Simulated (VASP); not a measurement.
# Counting the atoms in a cell of ZnSe

Stilleite (ZnSe) (space group F4̄3m, No. 216); a = 5.582 Å. Cell and atoms were relaxed with PBEsol with D3(BJ) dispersion in VASP.

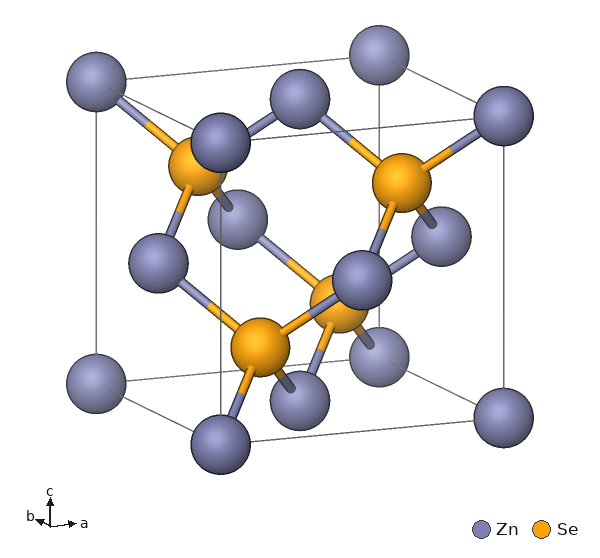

The picture shows more atoms than one cell owns: a corner is shared by eight cells, an edge by four and a face by two. That gives:

```
element        place  drawn  share of each  atoms
     Zn  at a corner      8            1/8      1
     Zn    on a face      6            1/2      3
     Se       inside      4              1      4
```

So the cell holds 4 Zn and 4 Se, which is four formula units of ZnSe.

Its volume is 173.93 Å³ and the atoms in it weigh 577.40 u, so the density is 577.40 × 1.6605 / 173.93 = 5.51 g/cm³.

Run time: 16 s on 8 MPI ranks of AMD EPYC 7R43 (Zen 3), shared host (VASP, cell relaxation, PBEsol+D3(BJ), ZnSe, 2 atoms, k-mesh 10×10×10, cutoff 450 eV).
